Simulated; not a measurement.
TlBr (Pm-3m): how ε∞ follows the gap

The empty bands of TlBr (Pm-3m) are shifted up rigidly by Δ, and ε∞ is computed for each shift.

The structure is cubic, space group Pm-3m (No. 221). The conventional cell has a = 3.980 Å, b = 3.980 Å, c = 3.980 Å, α = 90.00°, β = 90.00°, γ = 90.00°. Tl on site a is surrounded by 8 Br at 3.45 Å. Br on site b has 8 Tl at 3.45 Å as nearest neighbours.

Method: PBEsol, independent particles, k-mesh 6×6×6 with interpolation inside its cells, Gaussian parameter 0.1 eV.

Launch of the response step: `dft run input.yaml --threads 4 --pin off --max-ram 8192MiB --backend cpu --events-out ev --progress --plain --runs-dir out`. The series took 28 s in all, on 4 threads of Intel(R) Xeon(R) Processor @ 2.70GHz, with other jobs on the host.

```
Δ (eV)     ε∞
  0.00  6.866
  0.40      ?
  0.80  6.061
  1.20  5.746
  1.60  5.474
  2.00  5.234
```

With one effective transition at E₀ and fixed dipole strength, ε∞ − 1 = A/(E₀ + Δ), so 1/(ε∞ − 1) is linear in Δ.

Working, on the rows shown:

| x = Δ (eV) | y = 1/(ε∞ − 1) |
| --- | --- |
| 0 | 0.170474 |
| 0.8 | 0.197589 |
| 1.2 | 0.210704 |
| 1.6 | 0.223514 |
| 2 | 0.236183 |

Means: x̄ = 1.12, ȳ = 0.20769. Σ(x − x̄)(y − ȳ) = 0.07782, Σ(x − x̄)² = 2.368. Slope = 0.07782 / 2.368 = 0.03287; intercept = ȳ − slope · x̄ = 0.17088. Turned back into ε∞, the line misses the rows shown by at most 0.014.

Task: Fill in the last column of the withheld row.

Result: At x = 0.4 the line gives y = 0.18403, that is 6.434. The run gave 6.429, so the interpolation is off by 0.0049, 0.3 % of the range in the table.

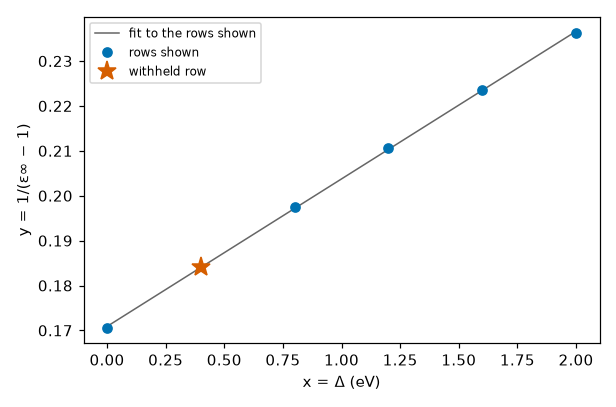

Refitted with all rows, the slope is 0.03283 and the intercept 0.17095. These give E₀ = intercept/slope = 5.2 eV, far above the least direct gap of 1.73 eV: most of the screening comes from transitions well over the edge. Over the first step ε∞ falls by 16 % per eV. Excitons are left out and so are local fields. Spin-orbit coupling is left out.

[Logs are printed without paths, hosts, clocks, repeated set-up lines and the standing remarks that a program may print on its own settings, such as how far it seeks lower states.]
